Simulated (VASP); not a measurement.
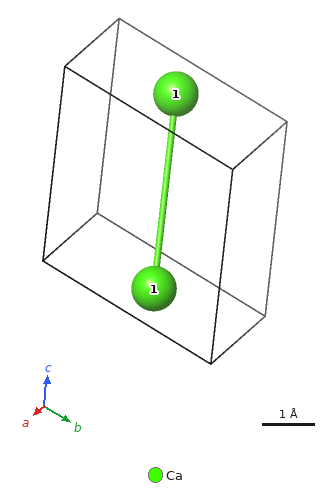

The input geometry (ball-and-stick view of the cell of the calculation, seen slightly off an axis; atoms are numbered from 1 in the order of the input). Near neighbours in the crystal (not all of them lie inside the picture): Ca has 12 Ca at 3.85 to 4.20 Å.

## Run report: Ca, single-point calculation

The run: single-point calculation of Ca (1 atom in the cell). Method and program: Kohn-Sham DFT of a periodic cell, PBE, VASP PAW PBE potentials, minimal, no spin polarisation (VASP 6.6.1).

The structure derives from a Materials Project entry. It belongs to a series of runs on one base structure; here: grid = ENCUT=400 k=12x12x12 ISMEAR=1 SIGMA=0.1 PREC=Normal EDIFF=1e-06 LREAL=False ADDGRID=False LASPH=True.

### INCAR
```
PREC     = Normal         # precision mode
ENCUT    = 400            # plane-wave cutoff, eV
EDIFF    = 1E-6           # SCF threshold, eV
ISMEAR   = 1              # smearing method
SIGMA    = 0.1            # smearing width, eV
LREAL    = False          # projectors in reciprocal space
LASPH    = True           # aspherical terms in the spheres
NELM     = 100            # most SCF steps
ALGO     = Normal         # electronic algorithm
ISIF     = 2              # what is computed and relaxed
LWAVE    = False          # write WAVECAR
LCHARG   = False          # write CHGCAR
GGA      = PE             # functional
ADDGRID  = False
```

### KPOINTS
```
Automatic mesh
0
Gamma
  12 12 12
```

### POSCAR
```
Ca
1.0
   -2.0964874600      2.1017318100      2.4453524600
    2.0964874600     -2.1017318100      2.4453524600
    2.0964874600      2.1017318100     -2.4453524600
Ca
1
Direct
    0.5000000000      0.5000000000      0.0000000000
```

Launch command:
```bash
cat potpaw_PBE.64/Ca_pv/POTCAR > POTCAR
mpirun -np 1 vasp_std > vasp.out
```

### OSZICAR
```
N       E                     dE             d eps       ncg     rms          rms(c)
DAV:   1     0.160582570802E+02    0.16058E+02   -0.36389E+03  4480   0.111E+03
DAV:   2    -0.114546983742E+01   -0.17204E+02   -0.17184E+02  4760   0.117E+02
DAV:   3    -0.188914258683E+01   -0.74367E+00   -0.74249E+00  7048   0.316E+01
DAV:   4    -0.189711956230E+01   -0.79770E-02   -0.79762E-02  5952   0.265E+00
DAV:   5    -0.189723159807E+01   -0.11204E-03   -0.11203E-03  7416   0.281E-01    0.742E-01
DAV:   6    -0.190263827747E+01   -0.54067E-02   -0.73119E-03  5192   0.173E+00    0.429E-01
DAV:   7    -0.190694785239E+01   -0.43096E-02   -0.85126E-03  5152   0.184E+00    0.519E-02
DAV:   8    -0.190694332962E+01    0.45228E-05   -0.42195E-04  5784   0.368E-01    0.877E-03
DAV:   9    -0.190695059654E+01   -0.72669E-05   -0.14278E-05  7672   0.360E-02    0.681E-03
DAV:  10    -0.190695345250E+01   -0.28560E-05   -0.18618E-06  5736   0.283E-02    0.192E-03
DAV:  11    -0.190695413577E+01   -0.68327E-06   -0.50848E-08  2664   0.316E-03
   1 F= -.19069541E+01 E0= -.19064714E+01  d E =-.144831E-02
```

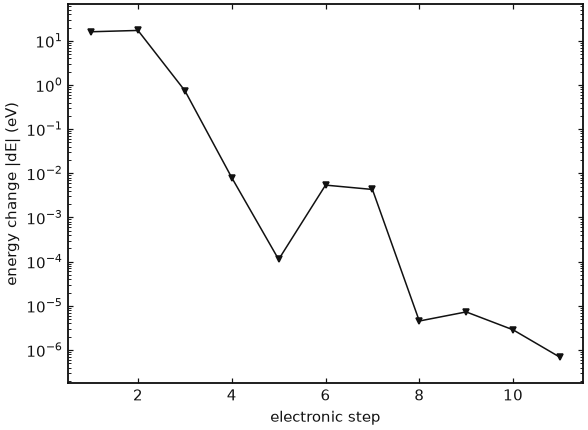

Convergence of the self-consistent field: energy change |dE| against the electronic step. It takes 11 electronic steps. The density is held fixed in the first few steps, and dE rises again when its update begins.

### Parts of OUTCAR
```
PREC = Normal
   ENCUT = 400
   EDIFF = 1E-6
   ISMEAR = 1
   LREAL = False
   LASPH = True
   NELM = 100
   ISIF = 2
   GGA = PE

 Found    280 irreducible k-points:

 Following reciprocal coordinates:
            Coordinates               Weight
  0.000000  0.000000  0.000000      1.000000
  0.083333  0.000000 -0.000000      4.000000
  0.166667  0.000000  0.000000      4.000000
  0.250000 -0.000000  0.000000      4.000000
  0.333333  0.000000  0.000000      4.000000
  0.416667  0.000000  0.000000      4.000000
   k-points           NKPTS =    280   k-points in BZ     NKDIM =    280   number of bands    NBANDS=      8
   number of dos      NEDOS =    301   number of ions     NIONS =      1
   total plane-waves  NPLWV =   8000
   dimension x,y,z NGX =    20 NGY =   20 NGZ =   20
   dimension x,y,z NGXF=    40 NGYF=   40 NGZF=   40
   ions per type =               1
   NGX,Y,Z   is equivalent  to a cutoff of   8.64,  8.64,  8.64 a.u.
   NGXF,Y,Z  is equivalent  to a cutoff of  17.29, 17.29, 17.29 a.u.
 SYSTEM =  unknown system
   PREC   = normal    normal or accurate (medium, high low for compatibility)
   ISTART =      0    job   : 0-new  1-cont  2-samecut
   ICHARG =      2    charge: 1-file 2-atom 10-const
   ISPIN  =      1    spin polarized calculation?
   LNONCOLLINEAR =      F non collinear calculations
   LSORBIT =      F    spin-orbit coupling
   LASPH  =      T    aspherical Exc in radial PAW
   ENCUT  =  400.0 eV  29.40 Ry    5.42 a.u.   6.27  6.27  6.27*2*pi/ulx,y,z
   NELM   =    100;   NELMIN=  2; NELMDL= -5     # of ELM steps
   EDIFF  = 0.1E-05   stopping-criterion for ELM
   LREAL  =      F    real-space projection
   EDIFFG = 0.1E-04   stopping-criterion for IOM
   NSW    =      0    number of steps for IOM
   IBRION =     -1    ionic relax: 0-MD 1-quasi-New 2-CG
   NFREE  =      0    steps in history (QN), initial steepest desc. (CG)
   ISIF   =      2    stress and relaxation
   ISYM   =      2    0-nonsym 1-usesym 2-fastsym
   POTIM  = 0.5000    time-step for ionic-motion
   TEBEG  =    0.0;   TEEND  =   0.0 temperature during run
   PSTRESS=    0.0 pullay stress
   NELECT =       8.0000    total number of electrons
   NUPDOWN=      -1.0000    fix difference up-down
   EMIN   =  10.00;   EMAX   =-10.00  energy-range for DOS
   EFERMI =   0.00;   METHOD = LEGACY
   ISMEAR =     1;   SIGMA  =   0.10  broadening in eV -4-tet -1-fermi 0-gaus
   EFERMI_NEDOS =   21; number of points for ismear=-14 and -15
   IALGO  =     38    algorithm
   IMIX   =      4    mixing-type and parameters
     AMIX     =   0.40;   BMIX     =  1.00
     AMIX_MAG =   1.60;   BMIX_MAG =  1.00
  volume/ion in A,a.u.               =      43.10       290.85
  Fermi-wavevector in a.u.,A,eV,Ry     =   0.933859  1.764737 11.865532  0.872092
  Thomas-Fermi vector in A             =   2.060604
   LORBIT       =      0    0 simple, 1 ext, 2 COOP (PROOUT), +10 PAW based schemes
   GGA     = PE    functional components
   LHFCALC =     F    Hartree Fock is set to
   AEXX    =    0.0000 exact exchange contribution
   IVDW    =     0    specifies the selected vdW correction
   LEPSILON=     F    determine dielectric tensor
   LRPA    =     F    only Hartree local field effects (RPA)
 non-spin polarized calculation
 Methfessel and Paxton  Order N= 1 SIGMA  =   0.10
  energy-cutoff  :      400.00
  volume of cell :       43.10
 maximum number of plane-waves:       796
   NGX = 13   NGY = 13   NGZ = 13

 number of electron       7.9999991 magnetization

 Free energy of the ion-electron system (eV)
  ---------------------------------------------------
  ext. energy  EPLUGINS =         0.00000000
  ---------------------------------------------------
  free energy    TOTEN  =        -1.90695414 eV

  energy without entropy =       -1.90550583  energy(sigma->0) =       -1.90647137

 E-fermi :   2.1397     XC(G=0):  -7.6336     alpha+bet : -7.2961

 val. band max:        2.1319659539   @ k =   0.3333   0.3333   0.0000
 cond. band min:       2.1470765663   @ k =   0.5000  -0.4167   0.3333
 fundamental gap:      0.0151106124
 Fermi energy:         2.1396690550

 k-point     1 :       0.0000    0.0000    0.0000
  band No.  band energies     occupation
      1     -20.8661      2.00000
      2     -20.8655      2.00000
      3     -20.8518      2.00000
      4      -1.8718      2.00000
      5       4.2954      0.00000
      6       4.3086      0.00000
      7       4.8895      0.00000
      8       5.0095      0.00000

 k-point     2 :       0.0833    0.0000   -0.0000
  band No.  band energies     occupation
      1     -20.8716      2.00000
      2     -20.8684      2.00000
      3     -20.8547      2.00000
      4      -1.7536      2.00000
      5       4.2449      0.00000
      6       4.3324      0.00000
      7       4.8869      0.00000
      8       4.9688      0.00000

 k-point     3 :       0.1667    0.0000    0.0000
  band No.  band energies     occupation
      1     -20.8937      2.00000
      2     -20.8748      2.00000
      3     -20.8571      2.00000
      4      -1.4067      2.00000
      5       4.0128     -0.00000
      6       4.3078      0.00000
      7       4.9483      0.00000
      8       4.9941      0.00000

 k-point     4 :       0.2500   -0.0000    0.0000
  band No.  band energies     occupation
      1     -20.9259      2.00000
      2     -20.8836      2.00000
      3     -20.8582      2.00000
      4      -0.8551      2.00000
      5       3.5798     -0.00000
      6       4.1622      0.00000
      7       4.9917      0.00000
      8       5.3169      0.00000

 k-point     5 :       0.3333    0.0000    0.0000
  band No.  band energies     occupation
      1     -20.9581      2.00000
      2     -20.8923      2.00000
      3     -20.8588      2.00000
      4      -0.1438      2.00000
      5       3.0408     -0.00000
      6       3.9904     -0.00000
      7       4.9881      0.00000
      8       5.6677      0.00000

 k-point     6 :       0.4167    0.0000    0.0000
  band No.  band energies     occupation
      1     -20.9817      2.00000
      2     -20.8986      2.00000
      3     -20.8592      2.00000
      4       0.6427      2.00000
      5       2.4362     -0.00023
      6       3.8653     -0.00000
      7       4.9345      0.00000
      8       5.7971      0.00000

 [... further k-points ...]

------------------------ aborting loop because EDIFF is reached ----------------------------------------

  FORCE on cell =-STRESS in cart. coord.  units (eV):
  Direction    XX          YY          ZZ          XY          YZ          ZX
  --------------------------------------------------------------------------------------
  -------------------------------------------------------------------------------------
  Total       -0.1430446     -0.1485117     -0.0318411      0.0000000      0.0000000      0.0000000
  in kB       -5.3175428     -5.5207786     -1.1836634      0.0000000      0.0000000      0.0000000
  external PRESSURE =      -4.0073283 kB  Pullay stress =       0.0000000 kB

 VOLUME and BASIS-vectors are now :
 -----------------------------------------------------------------------------
  energy-cutoff  :      400.00
  volume of cell :       43.10
      direct lattice vectors                 reciprocal lattice vectors
    -2.096487460  2.101731810  2.445352460     0.000000000  0.237899050  0.204469502
     2.096487460 -2.101731810  2.445352460     0.238494153  0.000000000  0.204469502
     2.096487460  2.101731810 -2.445352460     0.238494153  0.237899050  0.000000000

 POSITION                                       TOTAL-FORCE (eV/Angst)
 -----------------------------------------------------------------------------------
      0.00000      0.00000      2.44535        -0.000000      0.000000      0.000000
 -----------------------------------------------------------------------------------
    total drift:                               -0.000000     -0.000000      0.000000

  FREE ENERGIE OF THE ION-ELECTRON SYSTEM (eV)
  ---------------------------------------------------
  free  energy   TOTEN  =        -1.9069541358 eV

  energy  without entropy=       -1.9055058281  energy(sigma->0) =       -1.90647137
```

### CONTCAR
```
Ca
   1.00000000000000
    -2.0964874600000001    2.1017318100000000    2.4453524600000001
     2.0964874600000001   -2.1017318100000000    2.4453524600000001
     2.0964874600000001    2.1017318100000000   -2.4453524600000001
  Ca
     1
Direct
     0.5000000000000000    0.5000000000000000    0.0000000000000000

  0.00000000E+00  0.00000000E+00  0.00000000E+00
```

### Key numbers

| quantity | value |
| --- | --- |
| outcome | converged |
| space group (tolerance 0.01 Å) | Immm (71) |
| electrons treated | 8 |
| free energy | −1.9070 eV |
| Fermi energy | 2.140 eV |
| gap on the k-point mesh | none (metallic) |
| pressure | −0.40 GPa |
| largest force (length of the vector) | under 0.001 eV/Å |
| hardware | 1 thread of Intel Xeon (Sapphire Rapids), 64 GiB of memory available, shared host |
| wall time | 16 s |
| peak memory | 0.17 GiB |

Settings chosen away from the usual ones: grid = ENCUT=400 k=12x12x12 ISMEAR=1 SIGMA=0.1 PREC=Normal EDIFF=1e-06 LREAL=False ADDGRID=False LASPH=True. The settings depart from the standard set-up of this series, which can bear on the numbers.
